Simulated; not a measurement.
Consider Ti$_{5}$Cl (slab).

```yaml
crystal:
  lattice:
    - [2.93816, 0.00000, 0.00000]
    - [-1.46908, 2.54452, 0.00000]
    - [0.00000, 0.00000, 24.71171]
  atoms:
    - { symbol: Ti, position: [0.66667, 0.33333, 0.16187] }
    - { symbol: Ti, position: [0.33333, 0.66667, 0.25596] }
    - { symbol: Ti, position: [0.66667, 0.33333, 0.35067] }
    - { symbol: Ti, position: [0.33333, 0.66667, 0.44757] }
    - { symbol: Ti, position: [0.66667, 0.33333, 0.53463] }
    - { symbol: Cl, position: [0.83333, 0.00000, 0.60956] }
```

A point of a scan over the structure, not its minimum; not relaxed (largest force 1.4 eV/Å); computed without spin polarisation; PAW files of the earlier set (soft_1).

Theory: DFT PBE, scalar-relativistic, plane waves, PAW.

**Predict the valence pseudo-density and electron localisation function between the atoms.**

Ti–Ti (2.94 Å): ρ at the midpoint is about 0.19 e/Å³; the ELF is about 0.25 at the midpoint (no localised pair shows between them).

**Does the calculation make it a metal, or give it a gap?**

It is metallic or semimetallic at this level of theory: no gap opens.

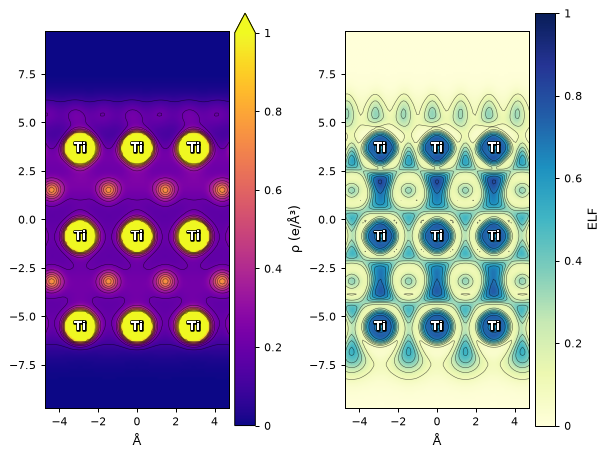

Computed valence pseudo-density and electron localisation function on the (11̄0) plane of the calculation cell, a cut from vacuum to vacuum, in this order. Atoms just off the plane (Ti, 0.8 Å away) can leave unmarked features too.

The PBE relaxation behind this (6 atoms in its input) took 1.8 min (wall time) on one thread of Arm Neoverse V2, with a peak memory of 0.52 GiB. Launch command: `dft run input.yaml --threads 1 --pin off --max-ram 3072MiB --backend cpu --events-out ev --progress --plain --runs-dir out`. The host was shared, so the time is rough. The program was a development build.
